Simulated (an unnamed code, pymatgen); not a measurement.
# The cell of Mo₃Os by six functionals, against the measured one

Mo₃Os in the cubic space group Pm3̄n, a = 4.968 Å, as measured (Journal of Low Temperature Physics 57, 529 (1984)). The cell and the atoms were relaxed at zero pressure with six functionals in the unnamed code.

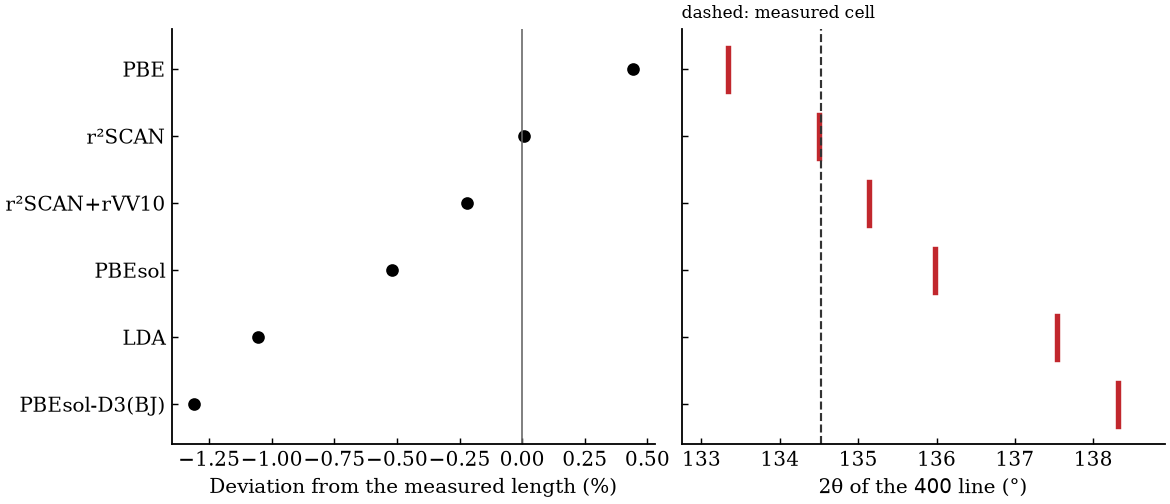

r²SCAN comes closest to the measured volume (0.0 %); PBEsol-D3(BJ) gives the smallest cell (−3.9 %) and PBE the largest (+1.3 %). LDA, PBEsol and PBE follow in their usual order: LDA binds most strongly, PBE least. The dispersion correction in PBEsol-D3(BJ) makes the cell's volume 2.4 % smaller than with PBEsol alone. In a powder pattern that matters: with Cr Kα radiation (2.2910 Å) the (400) line stands at 134.53° for the measured cell and between 133.34° and 138.31° for the computed ones, a smaller cell giving the larger angle. The computed cells leave out thermal expansion and zero-point motion, which usually make a real cell slightly larger; the temperature of the measurement isn't recorded.

| functional | a (Å) | volume (%) |
| --- | --- | --- |
| measured | 4.968 |  |
| PBEsol-D3(BJ) | 4.903 | −3.9 |
| LDA | 4.916 | −3.1 |
| PBEsol | 4.942 | −1.5 |
| r²SCAN+rVV10 | 4.957 | −0.7 |
| r²SCAN | 4.968 | +0.0 |
| PBE | 4.990 | +1.3 |

Measured cost of the runs behind these results (Mo3Os), all on 4 threads of Arm Neoverse V1, shared host:

| program | run | level | atoms | k-mesh | cutoff | wall time |
| --- | --- | --- | --- | --- | --- | --- |
| pymatgen | X-ray powder pattern | – | – | – | – | 1.9 s |
| unnamed code | cell relaxation | PBEsol | 8 | 7×7×7 | 420 eV | 15 s |
| unnamed code | cell relaxation | PBE | 8 | 7×7×7 | 420 eV | 13 s |
| unnamed code | cell relaxation | LDA | 8 | 7×7×7 | 420 eV | 16 s |
| unnamed code | cell relaxation | r2SCAN | 8 | 7×7×7 | 500 eV | 22 s |
| unnamed code | cell relaxation | r2SCAN+rVV10 | 8 | 7×7×7 | 500 eV | 37 s |
| unnamed code | cell relaxation | PBEsol-D3(BJ) | 8 | 7×7×7 | 420 eV | 17 s |
